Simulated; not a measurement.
# RbSrCO₃F: the ⁸⁷Sr central transition at 9.4 and 14.1 T

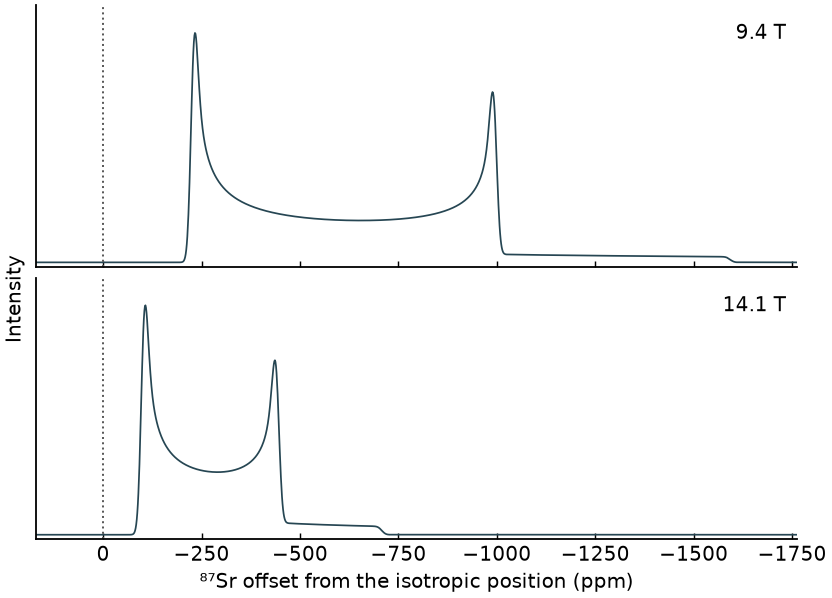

RbSrCO₃F in the hexagonal space group P6̄m2. The field gradients at the nuclei come from a PBEsol calculation by the program. ⁸⁷Sr has spin 9/2. Drawn is its central transition under fast spinning, to second order in the quadrupolar coupling, with 19 ppm of broadening; dotted lines mark the isotropic shift.

| site | neighbours | atoms in the computed cell | C_Q (MHz) | η |
| --- | --- | --- | --- | --- |
| Sr | two F and six O at 2.40 to 2.66 Å | 1 | 11.78 | 0.00 |

The steps and horns of the line aren't separate sites; they belong to crystallites turned differently against the field. The second-order effect pulls the line to the right of its isotropic position, the centre of gravity of Sr by 637.1 ppm at 9.4 T and by 283.1 ppm at 14.1 T. In ppm it falls with the square of the field, so the line also narrows by the same factor, 2.2.

Run time: 1.2 s on 4 threads of Arm Neoverse V1, shared host (SCF and fields at the nuclei, PBEsol, RbSrCO3F, 7 atoms, k-mesh 4×4×4, cutoff 420 eV).
